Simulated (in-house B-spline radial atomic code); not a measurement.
# Yb³⁺: binding energies from hole states

How much more does a second hole in Yb³⁺ cost because of the first?

Method: Dirac-Hartree-Fock, average of configuration, Fermi nucleus, basis-set limit. Code: in-house B-spline radial atomic code version 1.

## 1. The system

* element: ytterbium (Z = 70)
* charge: +3
* electrons: 67
* configuration: [Xe] 4f13
* Hamiltonian: Dirac-Coulomb
* nucleus: Fermi, rms radius 5.311 fm

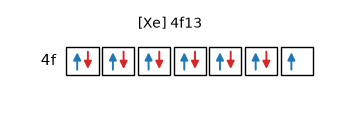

The shells outside the core, filled by Hund's rule for the drawing.

The boxes draw the filling by Hund's rule, which heavy ions in jj coupling don't follow; these runs average over all states of the configuration.

Settings of the run:

```ini
Z = 70
electrons = 67.0
configuration = [Xe] 4f13
hamiltonian = dirac
method = hf
spin_polarised = False
nucleus = fermi
rms_radius = 5.3108
mass_number = 174
atomic_mass = 173.938867545
speed_of_light = 137.035999084
```

From the earlier run of the reference: total energy -14066.256746 hartree. Levels, eight at most:

```
orbital  occupation  energy (eV)  <r> (bohr)
  4p3/2           4      -398.79      0.5271
  4d3/2           4      -246.06      0.5538
  4d5/2           6      -236.39      0.5651
  5s1/2           2      -97.582       1.208
  5p1/2           2      -68.878       1.337
  5p3/2           4      -61.866       1.432
  4f5/2     5.57143      -49.134      0.7059
  4f7/2     7.42857      -47.568      0.7184
```

Single holes known from earlier runs (ΔSCF): 2s 10566.9 eV, 2p1/2 10050.0 eV, 2p3/2 9003.22 eV, 3s 2448.30 eV, 3p1/2 2221.88 eV, 3d3/2 1615.77 eV, 4s 531.99 eV, 4p1/2 439.72 eV.

## 2. The 3s and 3p1/2 holes

In configurations, a minus sign after the shell means j = l − 1/2 and a plus sign j = l + 1/2; the count of electrons follows.

The settings differ from step 1 so:

```diff
@@ -1,4 +1,4 @@
 Z = 70
-electrons = 67.0
-configuration = [Xe] 4f13
+electrons = 65.0
+configuration = 1s2 2s2 2p6 3s1 3p-1 3p+4 3d10 4s2 4p6 4d10 4f13 5s2 5p6
 hamiltonian = dirac
```

The program writes no log. Results of the run, from its result record (rounded, main fields):

```text
status: converged
scf [iteration, energy, orbital gradient]:
  - [1, -13841.2556534, 1.27]
  - [2, -13858.2804511, 1.58]
  - [3, -13891.6361585, 0.285]
  - [4, -13892.7510176, 0.0975]
  - [5, -13892.8486485, 0.0154]
  - [6, -13892.8507222, 0.00437]
  - [7, -13892.8508428, 0.00195]
  - [8, -13892.8509154, 0.000586]
  - [9, -13892.8509203, 1.89e-05]
  - [10, -13892.8509203, 8.19e-07]
  - [11, -13892.8509203, 2.97e-08]
energy [hartree]: {"total": -13892.8509203, "kinetic": 15399.7131242, "nuclear": -34260.5488285, "coulomb": 5240.49356293, "exact_exchange": -272.508778979}
breit [hartree]: {"gaunt": 15.42113, "retardation": -1.633542, "frequency_dependence": -0.2557125}
qed [hartree]: {"self_energy": 11.19088, "uehling": -1.977575, "wichmann_kroll": 0.0721194}
recoil [hartree]: 0.02750404
total_with_corrections [hartree]: -13870.0061183
orbitals [hartree, bohr; first row names the columns]:
  - ["name", "occ", "eps", "<r>"]
  - ["1s1/2", 2.0, -2276.2426, 0.019656]
  - ["2s1/2", 2.0, -395.90602, 0.082641]
  - ["2p1/2", 2.0, -377.2481, 0.06878]
  - ["2p3/2", 4.0, -338.79263, 0.076134]
  - ["3s1/2", 1.0, -94.959219, 0.21505]
  - ["3p1/2", 1.0, -86.819716, 0.20506]
  - ["3p3/2", 4.0, -78.112418, 0.21778]
  - ["3d3/2", 4.0, -64.595269, 0.19111]
  - ["3d5/2", 6.0, -63.039448, 0.19535]
  - ["4s1/2", 2.0, -22.176437, 0.48017]
  - ["4p1/2", 2.0, -18.76994, 0.48699]
  - ["4p3/2", 4.0, -16.83826, 0.51626]
  - ["4d3/2", 4.0, -11.206922, 0.53589]
  - ["4d5/2", 6.0, -10.837872, 0.54612]
  - ["4f5/2", 5.5714, -3.7865894, 0.61924]
  - ["4f7/2", 7.4286, -3.7369571, 0.625]
  - ["5s1/2", 2.0, -5.0153159, 1.1461]
  - ["5p1/2", 2.0, -3.8774032, 1.2431]
  - ["5p3/2", 4.0, -3.5781955, 1.3187]
sum_r [bohr^k]: {"-1": 489.4571, "1": 31.44049, "2": 26.93394}
energy_minus_base [hartree]: 173.405825
energy_minus_base_with_corrections [hartree]: 172.916469
```

It took 1.6 s on 1 thread, shared host.

energy_minus_base is the energy less that of the reference run.

## 3. The 2p1/2 and 3d3/2 holes

The settings differ from step 2 so:

```diff
@@ -2,3 +2,3 @@
 electrons = 65.0
-configuration = 1s2 2s2 2p6 3s1 3p-1 3p+4 3d10 4s2 4p6 4d10 4f13 5s2 5p6
+configuration = 1s2 2s2 2p-1 2p+4 3s2 3p6 3d-3 3d+6 4s2 4p6 4d10 4f13 5s2 5p6
 hamiltonian = dirac
```

Result record:

```text
status: converged
scf [iteration, energy, orbital gradient]:
  - [1, -13580.3243842, 1.22]
  - [2, -13597.2949764, 1.67]
  - [3, -13633.1562136, 0.286]
  - [4, -13634.2891358, 0.0966]
  - [5, -13634.3834629, 0.0119]
  - [6, -13634.385405, 0.00279]
  - [7, -13634.3854665, 0.0016]
  - [8, -13634.3855071, 0.000645]
  - [9, -13634.385513, 2.19e-05]
  - [10, -13634.385513, 6.79e-07]
energy [hartree]: {"total": -13634.385513, "kinetic": 15093.5366135, "nuclear": -33616.4762174, "coulomb": 5152.6111558, "exact_exchange": -264.057064991}
breit [hartree]: {"gaunt": 14.32135, "retardation": -1.51406, "frequency_dependence": -0.252901}
qed [hartree]: {"self_energy": 11.35065, "uehling": -2.000219, "wichmann_kroll": 0.07288037}
recoil [hartree]: 0.02844791
total_with_corrections [hartree]: -13612.3793603
orbitals [hartree, bohr; first row names the columns]:
  - ["name", "occ", "eps", "<r>"]
  - ["1s1/2", 2.0, -2285.5137, 0.019645]
  - ["2s1/2", 2.0, -400.47225, 0.082257]
  - ["2p1/2", 1.0, -383.89037, 0.068644]
  - ["2p3/2", 4.0, -344.29244, 0.075682]
  - ["3s1/2", 2.0, -96.097615, 0.21275]
  - ["3p1/2", 2.0, -87.726772, 0.20245]
  - ["3p3/2", 4.0, -79.577199, 0.21577]
  - ["3d3/2", 3.0, -66.080505, 0.19033]
  - ["3d5/2", 6.0, -64.398413, 0.19287]
  - ["4s1/2", 2.0, -22.399247, 0.47782]
  - ["4p1/2", 2.0, -18.967113, 0.48443]
  - ["4p3/2", 4.0, -17.011858, 0.51284]
  - ["4d3/2", 4.0, -11.292674, 0.53163]
  - ["4d5/2", 6.0, -10.97697, 0.54142]
  - ["4f5/2", 5.5714, -3.7192753, 0.62254]
  - ["4f7/2", 7.4286, -3.6859478, 0.62665]
  - ["5s1/2", 2.0, -5.0472105, 1.14]
  - ["5p1/2", 2.0, -3.9013771, 1.2361]
  - ["5p3/2", 4.0, -3.5992219, 1.3114]
sum_r [bohr^k]: {"-1": 480.2563, "1": 31.46923, "2": 26.7938}
energy_minus_base [hartree]: 431.871233
energy_minus_base_with_corrections [hartree]: 430.543227
```

Run time: 1.4 s. Hardware: 1 thread, shared host.

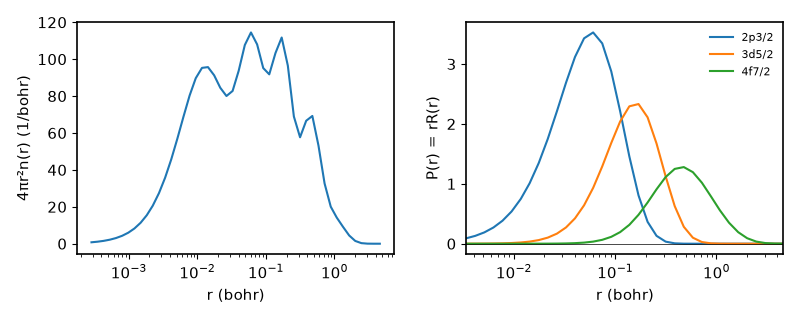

Radial density (left) and the radial functions of 2p3/2, 3d5/2, 4f7/2 (right).

On the record's full grid the radial density has clear maxima near r = 0.014, 0.061, 0.17, 0.48 bohr.

X-ray form factor of the spherical density:

```
sinθ/λ (1/Å)  f (electrons)
           0         65.000
         0.1         63.098
         0.2         58.158
         0.3         51.849
         0.4         45.605
         0.6         35.417
         0.8         27.997
           1         22.563
         1.4         16.265
         1.8         13.242
         2.5          9.439
           4          4.906
           6          3.355
```

## 4. The 2p1/2 and 4s holes

The settings differ from step 3 so:

```diff
@@ -2,3 +2,3 @@
 electrons = 65.0
-configuration = 1s2 2s2 2p-1 2p+4 3s2 3p6 3d-3 3d+6 4s2 4p6 4d10 4f13 5s2 5p6
+configuration = 1s2 2s2 2p-1 2p+4 3s2 3p6 3d10 4s1 4p6 4d10 4f13 5s2 5p6
 hamiltonian = dirac
```

Result record:

```text
status: converged
scf [iteration, energy, orbital gradient]:
  - [1, -13626.856193, 1.03]
  - [2, -13642.6945256, 1.74]
  - [3, -13675.0091616, 0.303]
  - [4, -13676.0187823, 0.0832]
  - [5, -13676.1077524, 0.0131]
  - [6, -13676.1096885, 0.00276]
  - [7, -13676.1097528, 0.00119]
  - [8, -13676.1097857, 0.000604]
  - [9, -13676.1097914, 2.11e-05]
  - [10, -13676.1097914, 5.18e-07]
energy [hartree]: {"total": -13676.1097914, "kinetic": 15130.3081056, "nuclear": -33736.1751553, "coulomb": 5196.12229095, "exact_exchange": -266.365032695}
breit [hartree]: {"gaunt": 14.37583, "retardation": -1.514927, "frequency_dependence": -0.2519956}
qed [hartree]: {"self_energy": 11.30577, "uehling": -1.993246, "wichmann_kroll": 0.0726318}
recoil [hartree]: 0.02842962
total_with_corrections [hartree]: -13654.0873013
orbitals [hartree, bohr; first row names the columns]:
  - ["name", "occ", "eps", "<r>"]
  - ["1s1/2", 2.0, -2283.5118, 0.019645]
  - ["2s1/2", 2.0, -398.43745, 0.082307]
  - ["2p1/2", 1.0, -381.96867, 0.068702]
  - ["2p3/2", 4.0, -342.21908, 0.075723]
  - ["3s1/2", 2.0, -95.026213, 0.21379]
  - ["3p1/2", 2.0, -86.853368, 0.20328]
  - ["3p3/2", 4.0, -78.525846, 0.21683]
  - ["3d3/2", 4.0, -64.810794, 0.19035]
  - ["3d5/2", 6.0, -63.091747, 0.19425]
  - ["4s1/2", 1.0, -22.310654, 0.48277]
  - ["4p1/2", 2.0, -18.682829, 0.488]
  - ["4p3/2", 4.0, -16.744748, 0.51708]
  - ["4d3/2", 4.0, -11.169968, 0.53749]
  - ["4d5/2", 6.0, -10.820343, 0.54735]
  - ["4f5/2", 5.5714, -3.691474, 0.63129]
  - ["4f7/2", 7.4286, -3.6235529, 0.63949]
  - ["5s1/2", 2.0, -5.0269091, 1.1427]
  - ["5p1/2", 2.0, -3.8962557, 1.239]
  - ["5p3/2", 4.0, -3.5911725, 1.3151]
sum_r [bohr^k]: {"-1": 481.9662, "1": 31.45618, "2": 26.98712}
energy_minus_base [hartree]: 390.146954
energy_minus_base_with_corrections [hartree]: 388.835286
```

Wall time 1.4 s (1 thread, shared host).

## 5. The 2s and 2s holes

The settings differ from step 4 so:

```diff
@@ -2,3 +2,3 @@
 electrons = 65.0
-configuration = 1s2 2s2 2p-1 2p+4 3s2 3p6 3d10 4s1 4p6 4d10 4f13 5s2 5p6
+configuration = 1s2 2p6 3s2 3p6 3d10 4s2 4p6 4d10 4f13 5s2 5p6
 hamiltonian = dirac
```

Result record:

```text
status: converged
scf [iteration, energy, orbital gradient]:
  - [1, -13226.1013409, 1.18]
  - [2, -13243.3228426, 1.47]
  - [3, -13281.0104285, 0.286]
  - [4, -13282.155046, 0.0963]
  - [5, -13282.2480293, 0.0114]
  - [6, -13282.2499507, 0.00209]
  - [7, -13282.2500118, 0.000677]
  - [8, -13282.2500203, 0.00056]
  - [9, -13282.2500257, 1.76e-05]
  - [10, -13282.2500257, 6.32e-07]
energy [hartree]: {"total": -13282.2500257, "kinetic": 14632.767013, "nuclear": -32769.7301428, "coulomb": 5117.43537968, "exact_exchange": -262.72227556}
breit [hartree]: {"gaunt": 14.2473, "retardation": -1.53593, "frequency_dependence": -0.2702981}
qed [hartree]: {"self_energy": 10.07589, "uehling": -1.784317, "wichmann_kroll": 0.06523996}
recoil [hartree]: 0.02554619
total_with_corrections [hartree]: -13261.4265898
orbitals [hartree, bohr; first row names the columns]:
  - ["name", "occ", "eps", "<r>"]
  - ["1s1/2", 2.0, -2289.9289, 0.019653]
  - ["2p1/2", 2.0, -385.48144, 0.068111]
  - ["2p3/2", 4.0, -346.01151, 0.07548]
  - ["3s1/2", 2.0, -96.414839, 0.21214]
  - ["3p1/2", 2.0, -88.889976, 0.20137]
  - ["3p3/2", 4.0, -80.121125, 0.21482]
  - ["3d3/2", 4.0, -67.015231, 0.18738]
  - ["3d5/2", 6.0, -65.022986, 0.19163]
  - ["4s1/2", 2.0, -22.414911, 0.47718]
  - ["4p1/2", 2.0, -19.109394, 0.48219]
  - ["4p3/2", 4.0, -17.074032, 0.51141]
  - ["4d3/2", 4.0, -11.429068, 0.52876]
  - ["4d5/2", 6.0, -11.028794, 0.5395]
  - ["4f5/2", 5.5714, -3.717716, 0.62044]
  - ["4f7/2", 7.4286, -3.643229, 0.62916]
  - ["5s1/2", 2.0, -5.0484381, 1.1393]
  - ["5p1/2", 2.0, -3.9198464, 1.2313]
  - ["5p3/2", 4.0, -3.6074642, 1.3086]
sum_r [bohr^k]: {"-1": 468.1576, "1": 31.48541, "2": 26.72399}
energy_minus_base [hartree]: 784.00672
energy_minus_base_with_corrections [hartree]: 781.495998
```

Wall time 1.3 s (1 thread, shared host).

## 6. The 2p3/2 and 4p1/2 holes

The settings differ from step 5 so:

```diff
@@ -2,3 +2,3 @@
 electrons = 65.0
-configuration = 1s2 2p6 3s2 3p6 3d10 4s2 4p6 4d10 4f13 5s2 5p6
+configuration = 1s2 2s2 2p-2 2p+3 3s2 3p6 3d10 4s2 4p-1 4p+4 4d10 4f13 5s2 5p6
 hamiltonian = dirac
```

Result record:

```text
status: converged
scf [iteration, energy, orbital gradient]:
  - [1, -13668.9403426, 0.942]
  - [2, -13684.7747027, 1.7]
  - [3, -13716.856201, 0.289]
  - [4, -13717.8658271, 0.0926]
  - [5, -13717.954211, 0.0128]
  - [6, -13717.9561452, 0.00283]
  - [7, -13717.9562099, 0.00124]
  - [8, -13717.9562461, 0.000581]
  - [9, -13717.9562518, 2.24e-05]
  - [10, -13717.9562518, 5.16e-07]
energy [hartree]: {"total": -13717.9562518, "kinetic": 15264.7074455, "nuclear": -33919.8476612, "coulomb": 5204.99746498, "exact_exchange": -267.813501045}
breit [hartree]: {"gaunt": 14.78374, "retardation": -1.511541, "frequency_dependence": -0.2021652}
qed [hartree]: {"self_energy": 11.29308, "uehling": -2.006199, "wichmann_kroll": 0.07313207}
recoil [hartree]: 0.02828322
total_with_corrections [hartree]: -13695.4979227
orbitals [hartree, bohr; first row names the columns]:
  - ["name", "occ", "eps", "<r>"]
  - ["1s1/2", 2.0, -2281.6642, 0.019649]
  - ["2s1/2", 2.0, -398.02907, 0.082342]
  - ["2p1/2", 2.0, -380.7734, 0.068409]
  - ["2p3/2", 3.0, -341.88958, 0.076174]
  - ["3s1/2", 2.0, -95.015044, 0.21364]
  - ["3p1/2", 2.0, -86.960795, 0.20359]
  - ["3p3/2", 4.0, -78.365193, 0.2168]
  - ["3d3/2", 4.0, -64.937783, 0.19008]
  - ["3d5/2", 6.0, -62.947193, 0.19458]
  - ["4s1/2", 2.0, -22.086166, 0.48105]
  - ["4p1/2", 1.0, -18.91517, 0.48986]
  - ["4p3/2", 4.0, -16.817381, 0.51704]
  - ["4d3/2", 4.0, -11.088446, 0.53787]
  - ["4d5/2", 6.0, -10.82842, 0.54772]
  - ["4f5/2", 5.5714, -3.6615862, 0.6331]
  - ["4f7/2", 7.4286, -3.6382157, 0.63857]
  - ["5s1/2", 2.0, -5.0385861, 1.143]
  - ["5p1/2", 2.0, -3.8877286, 1.2388]
  - ["5p3/2", 4.0, -3.5906182, 1.3155]
sum_r [bohr^k]: {"-1": 484.5902, "1": 31.45355, "2": 26.99489}
energy_minus_base [hartree]: 348.300494
energy_minus_base_with_corrections [hartree]: 347.424665
```

Run time: 1.5 s. Hardware: 1 thread, shared host.

## 7. What the holes cost

| two holes | ΔSCF (eV) | less the two single holes (eV) |
| --- | --- | --- |
| 3s and 3p1/2 | 4718.61 | 48.44 |
| 2p1/2 and 3d3/2 | 11751.8 | 86.04 |
| 2p1/2 and 4s | 10616.4 | 34.45 |
| 2s and 2s | 21333.9 | 200.19 |
| 2p3/2 and 4p1/2 | 9477.74 | 34.80 |

**Reading.** Two holes cost more than the sum of each, because the second electron leaves a more charged ion. The excess runs from 34.5 eV (2p1/2 and 4s) to 200.2 eV (2s and 2s); it tends to be largest where both holes are compact. Values are for the free ion, measured from the vacuum level.
